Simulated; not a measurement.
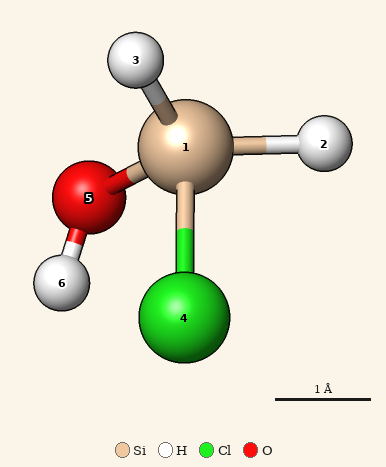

Figure 1. The starting structure (ball-and-stick view, seen at a tilt; atoms are numbered from 1 in the order of the input). Bond lengths as drawn: Cl–Si 2.15 Å, H–O 0.96 Å, H–Si 1.48 Å and O–Si 1.66 Å.

**Run report: SiH3ClO, geometry relaxation (part 1 of 2)**

- system: SiH3ClO
- method: RKS PBE0-D4/def2-TZVP

Figures and captions count atoms from 1; the log counts them from 0 in places.

**Input**
```yaml
crystal:
  periodic: [false, false, false]
  atoms:
    - {symbol: Si, position_ang: [-0.371589, 0.470248, -0.526492]}
    - {symbol: H, position_ang: [-0.459915, -0.604338, -1.541757]}
    - {symbol: H, position_ang: [-1.544365, 0.664292, 0.356829]}
    - {symbol: Cl, position_ang: [-0.754470, 2.123900, -1.850144]}
    - {symbol: O, position_ang: [1.124790, 0.957853, 0.002391]}
    - {symbol: H, position_ang: [1.378875, 1.788634, -0.407659]}
basis:
  gaussian: {orbitals: def2-TZVP}
hamiltonian: {xc: pbe0, dispersion: d4}
relax: {f_tol: 0.005, max_steps: 200}
```

Run on 4 threads of AMD EPYC, 31 GiB of memory available, shared host.

Launched with:
```bash
dft run in.yaml --threads 4 --pin off --events-out ev --progress --plain --max-ram 9574MiB
```

**The program's output**
```
Functional definition: PBE0
  name "PBE0"
  cite "Adamo & Barone, J. Chem. Phys. 110, 6158 (1999) doi:10.1063/1.478522"
  cite "Perdew, Burke & Ernzerhof, Phys. Rev. Lett. 77, 3865 (1996) doi:10.1103/PhysRevLett.77.3865"
  parent pbe
  parameter a = 0.25
  parameter kappa = 0.804
  parameter beta = 0.06672455060314922
  exchange = (1 - a)*pbe_x(kappa = kappa, mu = beta*pi^2/3) + a*exact_x
  correlation = pbe_c(beta = beta)
819 factors; their error is unknown
mean field evaluation 1: about -22486.0702 eV, gradient 5.1e1 eV
mean field evaluation 2: about -22478.4562 eV, gradient 8.2e1 eV
mean field evaluation 4: about -22490.1218 eV, gradient 2.4e0 eV
mean field evaluation 8: about -22490.1347 eV, gradient 1.4e-2 eV
mean field evaluation 16: about -22490.2094 eV, gradient 4.3e-5 eV
mean field -22490.20935086 eV, -826.4999492326 hartree, gradient 4.3e-5 eV, S^2 0.000000; 0 other end points of the search recorded, 0 dependent functions left out
the calculation of the forces begins
reference -22490.20937708 eV, -826.4999501961 hartree; 21, 21 occupied and 102, 102 virtual orbitals, 819 factors
relax step   1: F+E_penalty+E_count = -22490.30028206 eV  Δ(F+E_penalty+E_count) = +0.000e0 eV  max|allowed force component| = 2.614e0 eV/Å  Δτ_max = 0.0000 Å  (24 SCF iters, accepted)
these checks for a lower state are left out or cut short: starts, cluster_reference, orbital_swaps, neighbouring_geometries, increment
819 factors; their error is unknown
mean field -22490.59360060 eV, -826.5140701502 hartree, gradient 2.5e-5 eV, S^2 0.000000; 0 other end points of the search recorded, 0 dependent functions left out
[... from here on the field's lines of each further geometry are left out, up to the last ...]
relax step   2: F+E_penalty+E_count = -22490.68346978 eV  Δ(F+E_penalty+E_count) = -3.832e-1 eV  max|allowed force component| = 7.025e-1 eV/Å  Δτ_max = 0.1948 Å  (27 SCF iters, accepted)
relax step   3: F+E_penalty+E_count = -22490.71714433 eV  Δ(F+E_penalty+E_count) = -3.367e-2 eV  max|allowed force component| = 6.822e-1 eV/Å  Δτ_max = 0.0660 Å  (29 SCF iters, accepted)
relax step   4: F+E_penalty+E_count = -22490.74476460 eV  Δ(F+E_penalty+E_count) = -2.762e-2 eV  max|allowed force component| = 5.362e-1 eV/Å  Δτ_max = 0.0763 Å  (27 SCF iters, accepted)
relax step   5: F+E_penalty+E_count = -22490.75839071 eV  Δ(F+E_penalty+E_count) = -1.363e-2 eV  max|allowed force component| = 1.133e-1 eV/Å  Δτ_max = 0.0645 Å  (28 SCF iters, accepted)
relax step   6: F+E_penalty+E_count = -22490.75909863 eV  Δ(F+E_penalty+E_count) = -7.079e-4 eV  max|allowed force component| = 2.097e-2 eV/Å  Δτ_max = 0.0066 Å  (30 SCF iters, accepted)
relax step   7: F+E_penalty+E_count = -22490.75911257 eV  Δ(F+E_penalty+E_count) = -1.394e-5 eV  max|allowed force component| = 1.978e-2 eV/Å  Δτ_max = 0.0015 Å  (21 SCF iters, accepted)
relax step   8: F+E_penalty+E_count = -22490.75912108 eV  Δ(F+E_penalty+E_count) = -8.512e-6 eV  max|allowed force component| = 9.466e-4 eV/Å  Δτ_max = 0.0008 Å  (18 SCF iters, accepted)
relax step   9: F+E_penalty+E_count = -22490.75941656 eV  Δ(F+E_penalty+E_count) = -2.955e-4 eV  max|allowed force component| = 6.884e-2 eV/Å  Δτ_max = 0.0277 Å  (28 SCF iters, accepted)
relax step  10: F+E_penalty+E_count = -22490.75960785 eV  Δ(F+E_penalty+E_count) = -1.913e-4 eV  max|allowed force component| = 1.375e-2 eV/Å  Δτ_max = 0.0052 Å  (30 SCF iters, accepted)
relax step  11: F+E_penalty+E_count = -22490.76061566 eV  Δ(F+E_penalty+E_count) = -1.008e-3 eV  max|allowed force component| = 6.670e-2 eV/Å  Δτ_max = 0.0282 Å  (28 SCF iters, accepted)
relax step  12: F+E_penalty+E_count = -22490.76009907 eV  Δ(F+E_penalty+E_count) = +5.166e-4 eV  max|allowed force component| = 3.225e-1 eV/Å  Δτ_max = 0.0248 Å  (29 SCF iters, rejected (line search))
relax step  13: F+E_penalty+E_count = -22490.76137529 eV  Δ(F+E_penalty+E_count) = -7.596e-4 eV  max|allowed force component| = 6.220e-2 eV/Å  Δτ_max = 0.0122 Å  (29 SCF iters, accepted)
relax step  14: F+E_penalty+E_count = -22490.77025425 eV  Δ(F+E_penalty+E_count) = -8.879e-3 eV  max|allowed force component| = 9.873e-2 eV/Å  Δτ_max = 0.1000 Å  (27 SCF iters, accepted)
relax step  15: F+E_penalty+E_count = -22490.78439814 eV  Δ(F+E_penalty+E_count) = -1.414e-2 eV  max|allowed force component| = 1.064e-1 eV/Å  Δτ_max = 0.1500 Å  (34 SCF iters, accepted)
relax step  16: F+E_penalty+E_count = -22490.78413421 eV  Δ(F+E_penalty+E_count) = +2.639e-4 eV  max|allowed force component| = 1.523e-1 eV/Å  Δτ_max = 0.0408 Å  (28 SCF iters, rejected (line search))
relax step  17: F+E_penalty+E_count = -22490.78586093 eV  Δ(F+E_penalty+E_count) = -1.463e-3 eV  max|allowed force component| = 5.834e-2 eV/Å  Δτ_max = 0.0201 Å  (29 SCF iters, accepted)
relax step  18: F+E_penalty+E_count = -22490.78903152 eV  Δ(F+E_penalty+E_count) = -3.171e-3 eV  max|allowed force component| = 4.346e-2 eV/Å  Δτ_max = 0.0882 Å  (28 SCF iters, accepted)
relax step  19: F+E_penalty+E_count = -22490.78301211 eV  Δ(F+E_penalty+E_count) = +6.019e-3 eV  max|allowed force component| = 3.671e-1 eV/Å  Δτ_max = 0.0297 Å  (29 SCF iters, rejected (line search))
relax step  20: F+E_penalty+E_count = -22490.78927520 eV  Δ(F+E_penalty+E_count) = -2.437e-4 eV  max|allowed force component| = 4.556e-3 eV/Å  Δτ_max = 0.0148 Å  (29 SCF iters, accepted)
relax step  21: F+E_penalty+E_count = -22490.78928705 eV  Δ(F+E_penalty+E_count) = -1.185e-5 eV  max|allowed force component| = 1.228e-2 eV/Å  Δτ_max = 0.0069 Å  (30 SCF iters, accepted)
the calculation of the forces begins
reference -22490.69975033 eV, -826.5179710809 hartree; 21, 21 occupied and 102, 102 virtual orbitals, 819 factors
relax step  22: F+E_penalty+E_count = -22490.78928935 eV  Δ(F+E_penalty+E_count) = -2.308e-6 eV  max|allowed force component| = 5.494e-4 eV/Å  Δτ_max = 0.0004 Å  (19 SCF iters, accepted)
819 factors; their error is unknown
mean field evaluation 160: about -22490.6250 eV, gradient 1.9e-1 eV
```

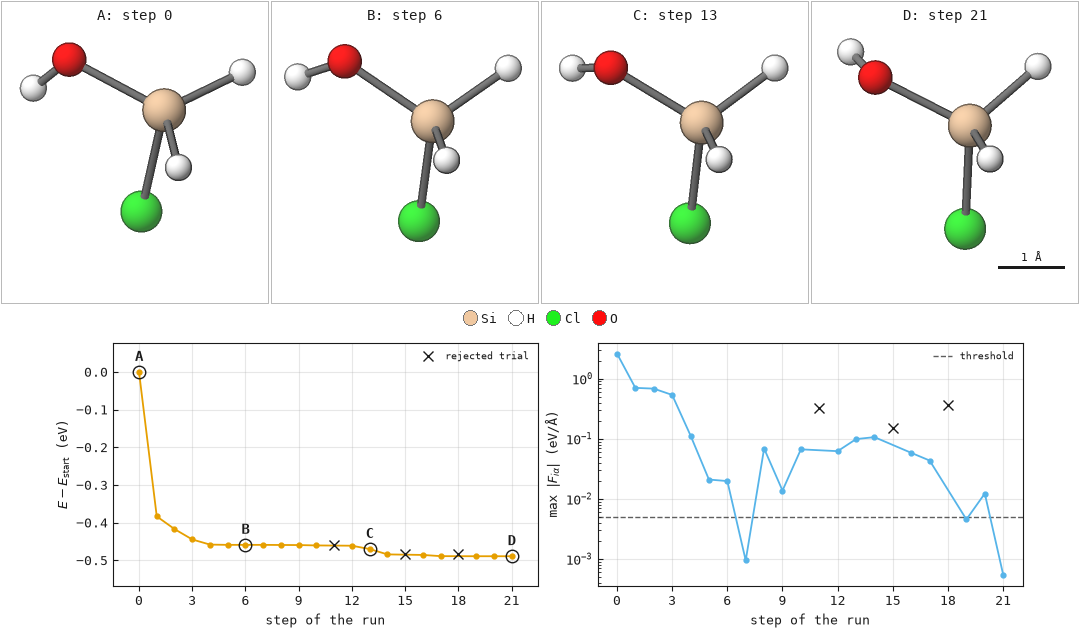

Figure 2. Frames of the relaxation (ball-and-stick view, seen at a tilt) above the curves, on which the letters mark them (the first geometry is step 0 here and step 1 in the log).

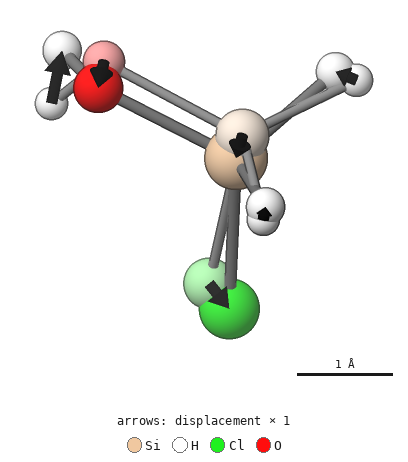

Figure 3. Start (faint) and end (solid) with the displacements as black arrows, at true length (ball-and-stick view, seen at a tilt). The two geometries are laid on each other by the best rigid fit. Over 21 geometry steps the energy falls by 0.489 eV. The largest force component goes from 2.6 to 0.00055 eV/Å. The line search rejected the trial steps at points 11, 15, 18 (counted from 0) and went back. The largest move after the best rigid fit is that of H6, 0.57 Å. By element the largest moves are H 0.57 Å, Cl 0.34 Å, O 0.31 Å, Si 0.28 Å. Among the contacts that change: Si1–Cl4 2.152 → 2.055 Å, Si1–O5 1.660 → 1.633 Å, Si1–H3 1.481 → 1.474 Å. Among the angles that change: Cl4–Si1–O5 97.5° → 111.3°, H3–Si1–O5 119.0° → 106.2°, H3–Si1–Cl4 97.2° → 108.6°. (Atoms are counted from 1 in the order of the input.)

```
mean field -22490.69972390 eV, -826.5179701096 hartree, gradient 1.3e-5 eV, S^2 0.000000; 1 other end points of the search recorded, 0 dependent functions left out
the calculation of the forces begins
reference -22490.69975033 eV, -826.5179710809 hartree; 21, 21 occupied and 102, 102 virtual orbitals, 819 factors
Total energy: -22490.78931579 eV, -826.5212625506 hartree
Atom 0 at    -0.448682     0.713783    -0.655945 Å, force    -0.000283     0.000094     0.000549 eV/Å
Atom 1 at    -0.245049    -0.517480    -1.453231 Å, force    -0.000118     0.000252    -0.000237 eV/Å
Atom 2 at    -1.491359     0.559116     0.374556 Å, force    -0.000131    -0.000276     0.000116 eV/Å
Atom 3 at    -1.052578     2.156378    -1.989433 Å, force     0.000232    -0.000183    -0.000277 eV/Å
Atom 4 at     0.907542     1.164420     0.133370 Å, force    -0.000014     0.000008    -0.000067 eV/Å
Atom 5 at     1.703451     1.324371    -0.376149 Å, force     0.000313     0.000104    -0.000084 eV/Å
Dipole moment:     0.251409    -0.162962    -0.049149 e Å
```

**Trajectory as extended XYZ (Å, eV, eV/Å), 22 frames, from step=1 to step=22**
```
6
Properties=species:S:1:pos:R:3:forces:R:3 step=1 energy=-22490.30028
Si   -0.3716    0.4702   -0.5265    0.2205   2.6141  -1.6207
H    -0.4599   -0.6043   -1.5418    0.2608  -0.4420   0.6246
H    -1.5444    0.6643    0.3568    0.3771  -0.5779   0.4212
Cl   -0.7545    2.1239   -1.8501   -0.0921  -0.4900   0.2748
O     1.1248    0.9579    0.0024   -0.7507  -1.1117   0.3141
H     1.3789    1.7886   -0.4077   -0.0157   0.0074  -0.0139
6
Properties=species:S:1:pos:R:3:forces:R:3 step=2 energy=-22490.68347
Si   -0.4080    0.6191   -0.6468   -0.0101   0.0340  -0.0285
H    -0.4344   -0.6623   -1.4454    0.1049   0.4996   0.2554
H    -1.4911    0.5739    0.4046    0.4460   0.1005  -0.3418
Cl   -0.8199    2.2148   -1.9483    0.0862  -0.5596   0.4232
O     1.0899    0.9114    0.0135   -0.7025   0.3116  -0.6094
H     1.4370    1.7437   -0.3445    0.0755  -0.3862   0.3012
6
Properties=species:S:1:pos:R:3:forces:R:3 step=3 energy=-22490.71714
Si   -0.4152    0.6336   -0.6605    0.3037  -0.6822   0.6293
H    -0.4240   -0.6290   -1.4511    0.0527   0.1526   0.1242
H    -1.4739    0.5992    0.3869    0.1791   0.0048  -0.0970
Cl   -0.8335    2.1578   -1.9179   -0.1777   0.5361  -0.4597
O     1.0751    0.9069    0.0081   -0.4791   0.2423  -0.4356
H     1.4447    1.7321   -0.3323    0.1213  -0.2536   0.2387
6
Properties=species:S:1:pos:R:3:forces:R:3 step=4 energy=-22490.74476
Si   -0.4292    0.6238   -0.6620    0.1545  -0.0070   0.0929
H    -0.4215   -0.6341   -1.4463    0.0280   0.0457   0.0746
H    -1.4714    0.5941    0.3918    0.0854  -0.0215  -0.0260
Cl   -0.8556    2.1623   -1.9336   -0.2067   0.2156  -0.2621
O     1.0440    0.9333   -0.0273   -0.1919  -0.5362   0.2487
H     1.5069    1.7212   -0.2894    0.1308   0.3034  -0.1281
```

The PBE0-D4/def2-TZVP relaxation behind this (6 atoms in its input) took 8.5 s of wall time on 4 threads of AMD EPYC 9R45. The machine was shared, and the program was a development build.
